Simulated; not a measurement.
**V_Cl (+1) in a 24-atom cell of SrClF (P4/nmm)**

How does the lattice of SrClF (P4/nmm) respond to V_Cl at charge +1, and which states lie at the filling edge? The model is a cell of 24 host atoms with 1 Cl taken out.

Program: an electronic-structure code. Level of theory: plane-wave PAW DFT, PBEsol; relaxation and single points of a defect supercell at fixed charge in a uniform background. Results are calculated unless marked as measured.

## (1) Starting point

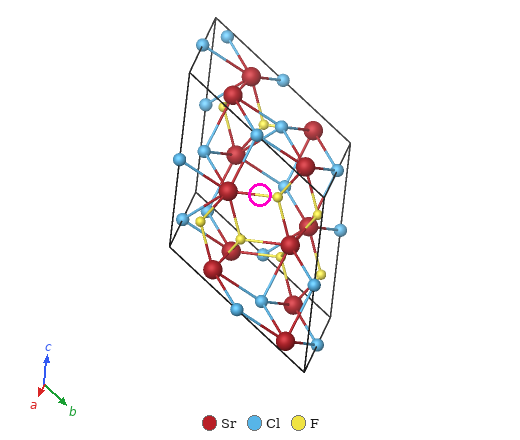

Start, viewed slightly off an axis; strontium red, chlorine blue, fluorine yellow. A ring marks the centre wherever it is empty. Some periodic images of atoms are drawn too.

The cell holds 23 atoms: 8 Sr, 7 Cl and 8 F. Its edges and angles: a = 9.010 Å, b = 9.010 Å, c = 9.010 Å, α = 126.1°, β = 126.1°, γ = 79.8°. It derives from SrClF (space group P4/nmm). Nearest the centre at fractional (0.822, 0.572, 0.750): Sr7 at 3.06 Å, Sr4 at 3.08 Å, Sr2 at 3.08 Å, Sr3 at 3.08 Å, Sr1 at 3.08 Å, F19 at 3.20 Å, F21 at 3.20 Å, F17 at 3.20 Å. The cell carries charge +1.

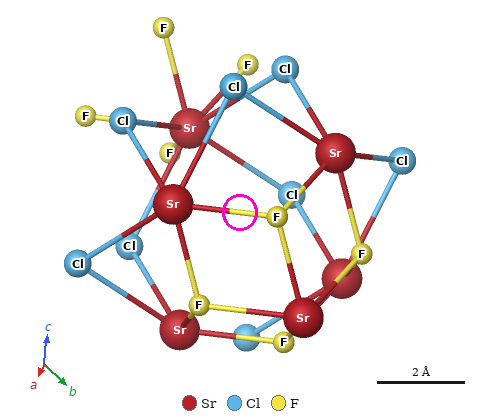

The atoms within 5 Å of the centre. A ring marks the centre wherever it is empty.

Screening for the image-charge correction: ε∞ = (3.01, 3.01, 2.95), ε0 = (8.94, 8.94, 8.62), from a response run on this crystal (DFPT, PBEsol) at that run's own cell.

The cell's shortest repeat is 8.2 Å.

## (2) Relaxing the atoms, PBEsol

Each atom starts 0.05 Å or so off its site in a random direction: a symmetric start keeps its symmetry, and would miss off-centre moves and Jahn–Teller distortions. Forces are taken at the zone centre alone. The cell holds 1 electron fewer than the neutral one, with a uniform background that keeps it neutral on the whole.

File qp1.relax/input.yaml:

```yaml
crystal:
  lattice:
    - [-4.08544465, 4.08544465, 6.91312049]
    - [4.08544465, -4.08544465, 6.91312049]
    - [4.08544465, 4.08544465, -6.91312049]
  atoms:
    - { symbol: Sr, position: [0.14934499, 0.39934499, 0.75] }
    - { symbol: Sr, position: [0.14934499, 0.89934499, 0.25] }
    - { symbol: Sr, position: [0.64934499, 0.39934499, 0.25] }
    - { symbol: Sr, position: [0.64934499, 0.89934499, 0.75] }
    - { symbol: Sr, position: [0.10065501, 0.35065501, 0.25] }
    - { symbol: Sr, position: [0.10065501, 0.85065501, 0.75] }
    - { symbol: Sr, position: [0.60065501, 0.35065501, 0.75] }
    - { symbol: Sr, position: [0.60065501, 0.85065501, 0.25] }
    - { symbol: Cl, position: [0.32180771, 0.07180771, 0.75] }
    - { symbol: Cl, position: [0.32180771, 0.57180771, 0.25] }
    - { symbol: Cl, position: [0.82180771, 0.07180771, 0.25] }
    - { symbol: Cl, position: [0.82180771, 0.57180771, 0.75] }
    - { symbol: Cl, position: [0.42819229, 0.17819229, 0.25] }
    - { symbol: Cl, position: [0.42819229, 0.67819229, 0.75] }
    - { symbol: Cl, position: [0.92819229, 0.17819229, 0.75] }
    - { symbol: Cl, position: [0.92819229, 0.67819229, 0.25] }
    - { symbol: F, position: [0.25, 0.25, 0.5] }
    - { symbol: F, position: [0.25, 0.75, 0.0] }
    - { symbol: F, position: [0.75, 0.25, 0.0] }
    - { symbol: F, position: [0.75, 0.75, 0.5] }
    - { symbol: F, position: [0.0, 0.0, 0.0] }
    - { symbol: F, position: [0.0, 0.5, 0.5] }
    - { symbol: F, position: [0.5, 0.0, 0.5] }
    - { symbol: F, position: [0.5, 0.5, 0.0] }
  supercell: [1, 1, 1]
  defects: [{ vacancy: 11 }]
total_charge: 1
basis:
  ecutwfc: 420
  xc_grid: 2
hamiltonian:
  xc: pbesol
  pseudopotentials: { kind: paw, paw: { folder: soft_1 }, xc_functional: pbe }
kpoints:
  mp_grid: { grid: [1, 1, 1] }
scf:
  occupations: { method: fixed }
  max_iter: 60
output:
  forces: true
  charged_corrections: { epsilon: [3.01, 3.01, 2.95], static_epsilon: [8.94, 8.94, 8.62] }
relax:
  f_tol: 0.01
  max_steps: 80
  random_displacement: { amplitude: 0.05, seed: 9442 }
checkpoint:
  write: "../qp1.relax.run"
  compress: false
  write_wavefunctions: true
  write_every: 100000
```

Started as:

```
$ dft run input.yaml --threads 4 --pin off --max-ram 15073MiB --backend cpu --events-out ev --progress --plain --runs-dir out
```

Numbers of over 12 decimals in the logs are rounded to 6 here.

The log of the run:

```text
[... repeated set-up lines and file paths are left out, and long positions are rounded to six places ...]
Engine: dft, aarch64-unknown-linux-gnu
Pseudopotentials: kind: paw
Pseudopotential: Sr, paw, valence charge 10, recommended cutoff 420 eV (normal), soft_1/Sr.paw
Pseudopotential: Cl, paw, valence charge 7, recommended cutoff 420 eV (normal), soft_1/Cl.paw
Pseudopotential: F, paw, valence charge 7, recommended cutoff 420 eV (normal), soft_1/F.paw
Functional definition: PBEsol
  exchange = pbesol_x
  correlation = pbesol_c
Crystal: 23 atoms, lattice volume = 461.544 Å³
Basis set: ecut = 420 eV, 9051 PW (Γ), exchange–correlation on 128×128×128 points (8 copies of the dense FFT grid, shifted against one another)
Bands: 115, of which v1, the nominal top of the filled ones, is band 92 counted from 1 (91 counted from 0)
Symmetry: 1 space group operations
k-points: 1
Non-local potential: Sr, projectors of the file, l = 0: 3, l = 1: 2, l = 2: 2
Non-local potential: Cl, projectors of the file, l = 0: 2, l = 1: 2, l = 2: 1
Non-local potential: F, projectors of the file, l = 0: 2, l = 1: 2, l = 2: 1
PAW form: soft (Blöchl's): semilocal exchange-correlation on the pseudo side does not see the compensation charge
PAW frozen core: Sr, regenerated for the run's functional, and the local potential with it (the file was generated under x = pbe(κ = 0.804, μ = 0.219515), c = pbe(β = 0.066725))
PAW frozen core: Cl, regenerated for the run's functional, and the local potential with it (the file was generated under x = pbe(κ = 0.804, μ = 0.219515), c = pbe(β = 0.066725))
PAW frozen core: F, regenerated for the run's functional, and the local potential with it (the file was generated under x = pbe(κ = 0.804, μ = 0.219515), c = pbe(β = 0.066725))
PAW one-centre angular grid: Sr, 110 points (default); XC on 64 Gauss nodes
PAW one-centre angular grid: Cl, 110 points (default); XC on 64 Gauss nodes
PAW one-centre angular grid: F, 110 points (default); XC on 64 Gauss nodes
Initial density: superposition of atomic densities (chi_scale 0.1, normalization cell, long waves kept (reshape's long-wave potential 0.20 eV rms))
Initial wavefunctions: pseudopotential atomic-orbital guess
Functional: x = pbesol(κ = 0.804, μ = 0.123457), c = pbesol(β = 0.046)
SCF iter   1: F=—  HF=-41852.644118 eV  |F-HF|=—  |Δ(HF+E_count)|=         —  Δρ=1.48e-1  dr2=9.99e1  ethr=3.10e-3  ⟨swp⟩=6.0  Hψ=476  notcnv=0  defer=21
preconditioner: auto → Resta (q_TF=auto, 2.341 Å⁻¹)  ε∞=3.3  [insulator: Δε(μ)=1.758 eV  Ē_g=14.751 eV  n_scr=88 (ndim 8)  ℏωp=22.4 eV  f_vac=0.003  ε∞_Penn≈3.3]
SCF iter   2: F=—  HF=-41831.225554 eV  |F-HF|=—  |Δ(HF+E_count)|=    2.14e1  Δρ=7.13e-2  dr2=1.40e1  ethr=3.10e-3  ⟨swp⟩=4.0  Hψ=311  notcnv=0  defer=21
SCF iter   3: F=—  HF=-41827.781131 eV  |F-HF|=—  |Δ(HF+E_count)|=    3.44e0  Δρ=1.87e-2  dr2=2.41e0  ethr=3.10e-3  ⟨swp⟩=3.0  Hψ=211  notcnv=0  defer=21
SCF iter   4: F=—  HF=-41827.105963 eV  |F-HF|=—  |Δ(HF+E_count)|=   6.75e-1  Δρ=6.71e-3  dr2=2.63e-1  ethr=1.31e-3  ⟨swp⟩=3.0  Hψ=206  notcnv=0  defer=21
SCF iter   5: F=—  HF=-41827.099912 eV  |F-HF|=—  |Δ(HF+E_count)|=   6.05e-3  Δρ=1.86e-3  dr2=1.81e-2  ethr=1.43e-4  ⟨swp⟩=4.0  Hψ=185  notcnv=0  defer=21
SCF iter   6: F=—  HF=-41827.107151 eV  |F-HF|=—  |Δ(HF+E_count)|=   7.24e-3  Δρ=9.12e-4  dr2=4.16e-3  ethr=9.82e-6  ⟨swp⟩=5.0  Hψ=213  notcnv=0  defer=21
SCF iter   7: F=—  HF=-41827.109815 eV  |F-HF|=—  |Δ(HF+E_count)|=   2.66e-3  Δρ=8.82e-4  dr2=2.44e-3  ethr=2.26e-6  ⟨swp⟩=4.0  Hψ=185  notcnv=0  defer=21
SCF iter   8: F=—  HF=-41827.111285 eV  |F-HF|=—  |Δ(HF+E_count)|=   1.47e-3  Δρ=1.17e-4  dr2=1.04e-4  ethr=1.33e-6  ⟨swp⟩=4.0  Hψ=203  notcnv=0  defer=21
SCF iter   9: F=—  HF=-41827.111584 eV  |F-HF|=—  |Δ(HF+E_count)|=   2.98e-4  Δρ=3.68e-5  dr2=6.74e-6  ethr=5.66e-8  ⟨swp⟩=4.0  Hψ=178  notcnv=0  defer=21
SCF iter  10: F=-41827.111599 eV  HF=-41827.111599 eV  |F-HF|=3.91e-7  |Δ(HF+E_count)|=   1.50e-5  Δρ=1.76e-5  dr2=1.09e-6  ethr=1.36e-9  ⟨swp⟩=6.0  Hψ=442  notcnv=0
SCF 1 converged in 10 iterations: F = -41827.111599 eV  dr2 = 1.09e-6
  greatest PAW one-centre occupation: 0.986 electrons in one spin orbital (limit 2), on the Sr atom at site 5 (counted from 0), in its partial waves of l = 0
relax step   1: F+E_penalty+E_count = -41827.11159898 eV  Δ(F+E_penalty+E_count) = +0.000e0 eV  max|allowed force component| = 9.430e-1 eV/Å  Δτ_max = 0.0000 Å  (10 SCF iters, dr2 threshold 2.50e-6 eV, accepted)
[... the SCF cycles and remarks between the steps are left out from here to the last step ...]
relax step   2: F+E_penalty+E_count = -41827.24541615 eV  Δ(F+E_penalty+E_count) = -1.338e-1 eV  max|allowed force component| = 1.010e0 eV/Å  Δτ_max = 0.1959 Å  (7 SCF iters, dr2 threshold 5.56e-5 eV, accepted)
relax step   3: F+E_penalty+E_count = -41827.61847062 eV  Δ(F+E_penalty+E_count) = -3.731e-1 eV  max|allowed force component| = 9.809e-2 eV/Å  Δτ_max = 0.1130 Å  (7 SCF iters, dr2 threshold 6.38e-5 eV, accepted)
relax step   4: F+E_penalty+E_count = -41827.62111944 eV  Δ(F+E_penalty+E_count) = -2.649e-3 eV  max|allowed force component| = 1.023e-2 eV/Å  Δτ_max = 0.0168 Å  (6 SCF iters, dr2 threshold 6.01e-7 eV, accepted)
SCF iter   1: F=—  HF=-41827.620320 eV  |F-HF|=—  |Δ(HF+E_count)|=         —  Δρ=1.38e-4  dr2=1.78e-4  ethr=1.35e-6  ⟨swp⟩=5.0  Hψ=218  notcnv=0  defer=21
SCF iter   2: F=—  HF=-41827.620314 eV  |F-HF|=—  |Δ(HF+E_count)|=   5.90e-6  Δρ=6.93e-5  dr2=3.97e-5  ethr=9.66e-8  ⟨swp⟩=3.0  Hψ=215  notcnv=0  defer=21
SCF iter   3: F=—  HF=-41827.621207 eV  |F-HF|=—  |Δ(HF+E_count)|=   8.93e-4  Δρ=2.22e-5  dr2=1.66e-6  ethr=2.16e-8  ⟨swp⟩=2.0  Hψ=174  notcnv=0  defer=20
SCF iter   4: F=—  HF=-41827.621207 eV  |F-HF|=—  |Δ(HF+E_count)|=   6.53e-8  Δρ=1.26e-5  dr2=4.81e-7  ethr=9.05e-10  ⟨swp⟩=2.0  Hψ=183  notcnv=0  defer=20
SCF iter   5: F=-41827.621207 eV  HF=-41827.621207 eV  |F-HF|=1.22e-8  |Δ(HF+E_count)|=   4.26e-8  Δρ=3.89e-6  dr2=4.99e-8  ethr=5.43e-11  ⟨swp⟩=4.0  Hψ=528  notcnv=0
SCF 5 converged in 5 iterations: F = -41827.621207 eV  dr2 = 4.99e-8
relax step   5: F+E_penalty+E_count = -41827.62120672 eV  Δ(F+E_penalty+E_count) = -8.727e-5 eV  max|allowed force component| = 1.537e-3 eV/Å  Δτ_max = 0.0033 Å  (5 SCF iters, accepted)
NSCF: frozen V_eff on 1 k-points
the search or the solves at the SCF's close may have found levels that the self-consistency loop had missed (the run counts none). By its estimate they hold under 1e-12 electrons; where the run keeps them, the occupations were computed again with them
the band table was solved once a step of the walk had ended and its energy, with any forces and stress, was formed, with the checks that follow a solve (730 applications of the Hamiltonian). They found nothing against the state; [...]
SCF converged after 5 iterations
Free energy (F): -41827.621207 eV
Harris-Foulkes:  -41827.621207 eV  (|F-HF|=1.22e-8)
Internal energy: -41827.621207 eV  (E = F + TS)
E sigma→0 (E₀):  -41827.621207 eV
Fermi energy:    4.473219 eV
--- Per-component energies (eV) ---
  E_band       = -1004.484770
  E_kinetic    = 4514.045874
  E_local      = -12898.206793  (includes V_loc(G=0)·N_el)
  E_nonlocal   = 2794.215753
  E_hartree    = 4189.823637
  E_xc         = -2746.457735
  E_vxc        = -2845.082879  (∫ρ·V_xc dr)
  E_paw        = -27196.917447  (= ΣΔE_a)
  E_vpaw       = -949.124521  (= ΣTr[D̂ρ^β])
  E_aug_tail   = 0.006264  (compensation charges beyond the density's cutoff)
  E_ewald      = -10486.094109
  E_core_change = 1.963350  (= ΣΔE_core)
  E_smearing   = -0.000000  (= −TS)
  E_closure    = -0.000000  (closes the sum)
  E_deformation_potential = 14.248162  (in the stress; not in F)
  Σ components = -41827.621207   (vs F -41827.621207, Δ=0.00e0)
--- Forces (eV/Å), atoms counted from 1 ---
  atom   1  Sr    -0.00007958     0.00014602     0.00051191
  atom   2  Sr     0.00023395     0.00033573     0.00038232
  atom   3  Sr    -0.00020832    -0.00017723     0.00046925
  atom   4  Sr     0.00024943    -0.00018606     0.00053494
  atom   5  Sr     0.00001835     0.00014358     0.00052934
  atom   6  Sr    -0.00004027    -0.00007414    -0.00155188
  atom   7  Sr    -0.00000428    -0.00005015     0.00067636
  atom   8  Sr    -0.00010103    -0.00003911     0.00053626
  atom   9  Cl     0.00009072    -0.00003034     0.00072383
  atom  10  Cl     0.00002446    -0.00003731     0.00010324
  atom  11  Cl     0.00009474     0.00005526     0.00004524
  atom  12  Cl    -0.00084419    -0.00086483    -0.00074482
  atom  13  Cl     0.00065531    -0.00070535    -0.00070011
  atom  14  Cl    -0.00078968     0.00074360    -0.00077457
  atom  15  Cl     0.00085360     0.00078668    -0.00073398
  atom  16  F     -0.00003662     0.00010486    -0.00033116
  atom  17  F      0.00007291    -0.00042415     0.00051548
  atom  18  F      0.00014960    -0.00011893    -0.00050890
  atom  19  F     -0.00006843     0.00052908     0.00029647
  atom  20  F     -0.00066508     0.00002327     0.00030338
  atom  21  F      0.00055117    -0.00006262     0.00037637
  atom  22  F      0.00012461    -0.00011895    -0.00047197
  atom  23  F     -0.00028568     0.00002265    -0.00052640
  max |Σ_I F_I| component: 3.39e-4 eV/Å
--- Charged-cell corrections in eV (Makov–Payne, q = +1.000 e, ε = [8.940, 8.940, 8.620]) ---
  F (periodic)     = -41827.621207  (uncorrected; the corrections below are reported, never added to it)
  E_corr1          = +0.304213  (monopole, q²α_M/2ε̄L, of the cell on which ε is isotropic)
  F Makov-Payne    = -41827.316994  (F + E_corr1; no measured alignment; for a localised charge, not one spread in a band: unchecked)
  no potential alignment in this run, which stands beside a crystal: run the host's input off dft write-host-input, and read the two finished runs by dft place-levels (neither reads a slab, a wire or a sheet, whose cell leaves a vacuum)
--- Band table (eV) ---
  k-point 0: bands = ["-27.2994", "-27.2511", "-27.2368", "-27.2166", [... 107 left out ...] "12.9704", "13.0810", "13.0811", "13.0814"]
--- Relaxed structure (5 steps of the walk, 5 accepted, 0 SCFs on fresh bases) ---
  F+E_penalty+E_count = -41827.62120672 eV   max|allowed force component| = 1.537e-3 eV/Å
  atoms:
    - { symbol: Sr, position: [0.157009, 0.393413, 0.747825] }
    - { symbol: Sr, position: [0.157007, 0.907054, 0.261459] }
    - { symbol: Sr, position: [0.643375, 0.393418, 0.234191] }
    - { symbol: Sr, position: [0.643371, 0.907049, 0.747825] }
    - { symbol: Sr, position: [0.100796, 0.350844, 0.247824] }
    - { symbol: Sr, position: [0.100729, 0.850768, 0.747832] }
    - { symbol: Sr, position: [0.596405, 0.346453, 0.747830] }
    - { symbol: Sr, position: [0.600803, 0.850850, 0.247835] }
    - { symbol: Cl, position: [0.319018, 0.069058, 0.747826] }
    - { symbol: Cl, position: [0.322095, 0.572127, 0.247835] }
    - { symbol: Cl, position: [0.822083, 0.072119, 0.247813] }
    - { symbol: Cl, position: [0.442783, 0.192822, 0.268602] }
    - { symbol: Cl, position: [0.442754, 0.672065, 0.747831] }
    - { symbol: Cl, position: [0.922014, 0.192822, 0.747828] }
    - { symbol: Cl, position: [0.922013, 0.672052, 0.227061] }
    - { symbol: F, position: [0.249876, 0.250083, 0.497666] }
    - { symbol: F, position: [0.237451, 0.744843, -0.009521] }
    - { symbol: F, position: [0.750200, 0.250080, -0.002018] }
    - { symbol: F, position: [0.752155, 0.744857, 0.505175] }
    - { symbol: F, position: [-0.005189, -0.012478, -0.009508] }
    - { symbol: F, position: [-0.005195, 0.502188, 0.505166] }
    - { symbol: F, position: [0.500042, -7.858082117131733e-5, 0.497668] }
    - { symbol: F, position: [0.500041, 0.500256, -0.002002] }
```

Wall time 5.5 s (4 threads of Arm Neoverse V2, shared host); peak memory 0.56 GiB; 19 s of CPU time.

Relaxation path:

| step | energy less that of the first step (eV) | largest force component (eV/Å) |
| --- | --- | --- |
| 1 | 0.0000 | 0.9430 |
| 2 | -0.1338 | 1.0102 |
| 3 | -0.5069 | 0.0981 |
| 4 | -0.5095 | 0.0102 |
| 5 | -0.5096 | 0.0015 |

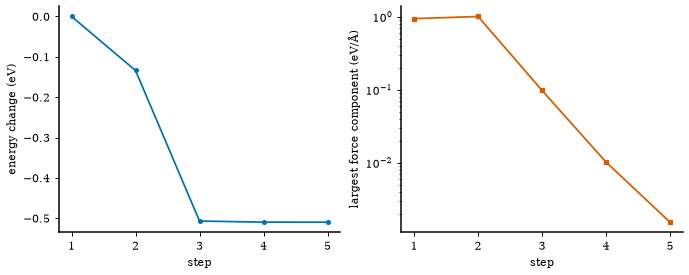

Energy and largest force along the relaxation.

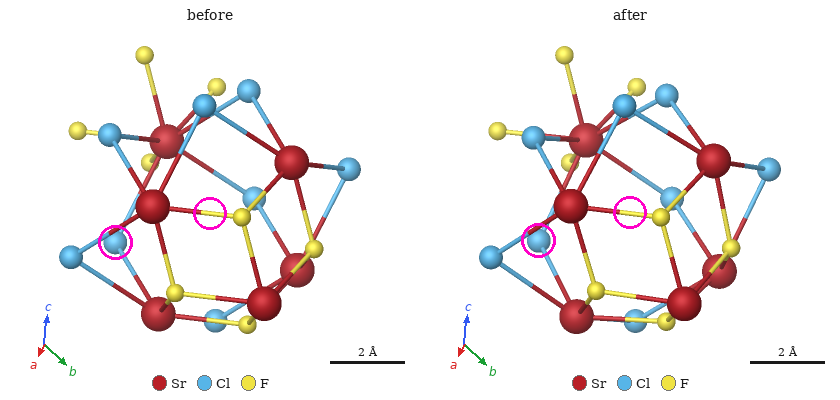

Before and after: the atoms that start within 5 Å of the centre. Cl12, which moves most, is ringed if it is among them. A ring with no atom in it marks the empty centre.

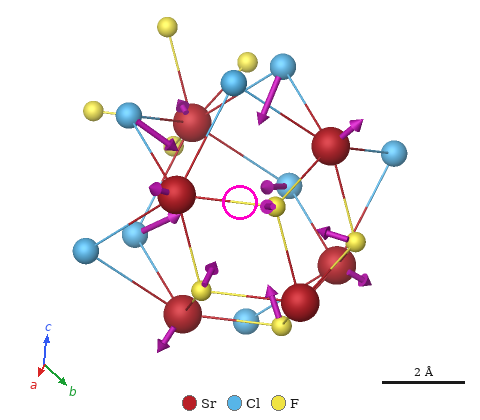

Displacements in the relaxation from the typed sites near the centre, exaggerated, the mean shift taken out; the longest in the cell stands for 0.14 Å. A ring marks the centre wherever it is empty.

The atoms that moved most (Å, from the sites as typed, ahead of the random displacement, the mean shift of all atoms taken out):

| atom | dx | dy | dz | length |
| --- | --- | --- | --- | --- |
| Cl12 | 0.085 | 0.085 | 0.062 | 0.135 |
| Cl15 | -0.085 | -0.085 | 0.062 | 0.135 |
| Cl14 | 0.085 | -0.085 | 0.062 | 0.135 |
| Cl13 | -0.085 | 0.085 | 0.062 | 0.135 |
| F17 | 0.000 | -0.060 | -0.068 | 0.091 |
| F21 | 0.060 | 0.000 | -0.068 | 0.091 |
| F19 | 0.000 | 0.060 | -0.068 | 0.091 |
| F20 | -0.060 | 0.000 | -0.068 | 0.090 |

Final coordinates:

```xyz
23
Lattice="-4.0854 4.0854 6.9131 4.0854 -4.0854 6.9131 4.0854 4.0854 -6.9131" Properties=species:S:1:pos:R:3 pbc="T T T"
Sr    4.0210    2.0894   -1.3647
Sr    4.1324   -1.9961    5.5485
Sr   -0.0644    1.9780    5.5485
Sr    4.1324    1.9780    5.5484
Sr    2.0340   -0.0091    1.4090
Sr    6.1195   -0.0090    1.4080
Sr    2.0341    4.0764    1.3483
Sr    2.0341   -0.0090    8.3221
Cl    2.0340    4.0764   -2.4870
Cl    2.0340   -0.0090    4.4686
Cl   -2.0515    4.0764    4.4686
Cl    0.0762    2.1186    2.5371
Cl    3.9921    2.1184    2.5370
Cl    0.0761    6.0343    2.5372
Cl   -0.0936    1.9488    9.4503
F     2.0340    2.0323    0.0158
F     2.0340   -2.1118    6.8565
F    -2.0515    2.0350    6.9290
F     2.0340    2.0937    6.8567
F    -0.0686   -0.0091   -0.0564
F     4.1367   -0.0091   -0.0565
F    -0.0100    4.0764    0.0159
F    -0.0073   -0.0091    6.9290
```

The largest force component ends at 0.0015 eV/Å, within the tolerance of 0.01 eV/Å. The energy fell by 0.51 eV, counted from the randomly displaced start.

The atoms nearest to the centre after the run:

| atom | distance (Å) |
| --- | --- |
| Sr7 | 3.101 |
| F17 | 3.113 |
| F20 | 3.113 |
| F21 | 3.124 |
| F19 | 3.124 |
| Sr2 | 3.153 |
| Sr1 | 3.164 |
| Sr4 | 3.165 |
| Sr3 | 3.176 |

(Part 1 of 2 ends here.)

[Logs are printed without paths, hosts, clocks, repeated set-up lines and the standing remarks that a program may print on its own settings, such as how far it seeks lower states.]

[Hosts, paths, dates, database ids (printed as entryN), source tags and the programs' standing remarks are cut or masked in the printed files.]

[A defect's name tells the site on which it was built; relaxed atoms can leave that site.]

[For some hosts the program warned that the k-mesh of the response run may be too coarse for force constants and the static dielectric constant; such warnings are not shown here.]
